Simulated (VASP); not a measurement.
# Electronic density of states of CdTe

CdTe in the cubic space group F4̄3m, a = 6.552 Å. Calculated in VASP with the rev-vdW-DF2 functional (8 × 8 × 8 k-points). The cell was relaxed with rev-vdW-DF2. Zero is the top of the valence band.

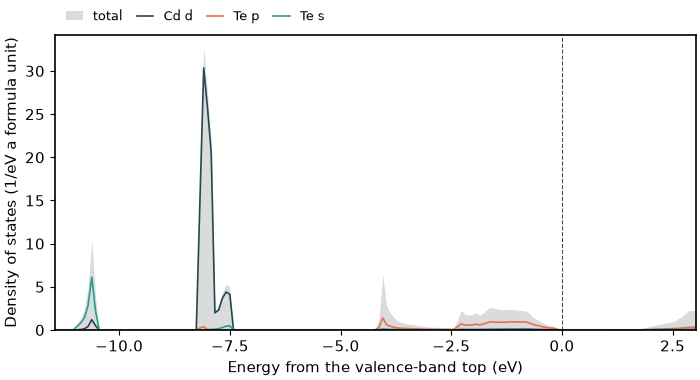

Between 0 and 0.52 eV the mesh has no states: that is the gap. The filled states reach without a break from zero down to about −4.2 eV and hold 6 electrons a formula unit; taken together they are mainly Te p (about 35 %). The next group, from −8.2 to −7.5 eV, holds 10 electrons: almost all Cd d. rev-vdW-DF2 puts such filled d levels too high, by one to three eV. The next group, from −11.0 to −10.5 eV, holds 2 electrons: mostly Te s (about 60 %). Gaps from rev-vdW-DF2 tend to be too small. Just above the gap the states are so sparse that the curve seems empty up to about 1.9 eV. Shares are parts of the total, and like the curves by orbital they count only what lies inside spheres round the atoms. No spin–orbit coupling is included, which for Te changes the states noticeably.

Cost of the run (VASP, SCF and DOS, rev-vdW-DF2, CdTe, 2 atoms, k-mesh 8×8×8, cutoff 400 eV): 60 s of wall time on 2 MPI ranks of AMD EPYC 7R43 (Zen 3), shared host.
